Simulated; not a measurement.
# Relaxation around Cd on the Ga site in GaP

Cd on the Ga site in GaP, a crystal with space group F4̄3m: charge state +1, in a supercell of 54 atoms whose total spin moment was set to 2 μB. The atoms were relaxed with r²SCAN.

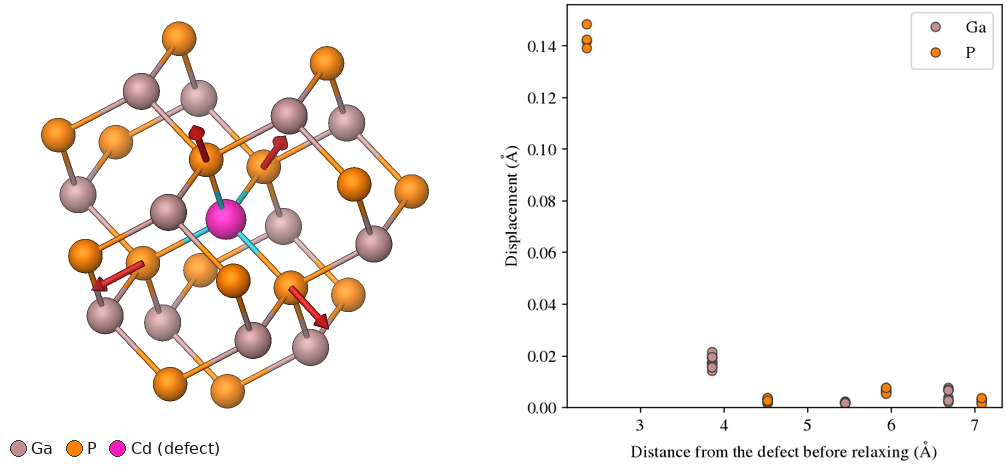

Left: the surroundings of the defect before relaxing, with arrows 10 times as long as the displacements. Right: how far each other atom moves.

The nearest neighbours of the Cd atom are four P. Their distance from it grows from 2.36 to 2.50 Å on average. The largest displacement of another atom is 0.15 Å; beyond 5.8 Å, half the shortest distance between a defect and its periodic image, no atom moves by more than 0.01 Å.

Run time: 16 min on 4 threads of Arm Neoverse V2, shared host (relaxation of atoms, r2SCAN, spin-polarised, CdGa26P27, 54 atoms, charge +1, k-mesh 2×2×2, cutoff 500 eV).
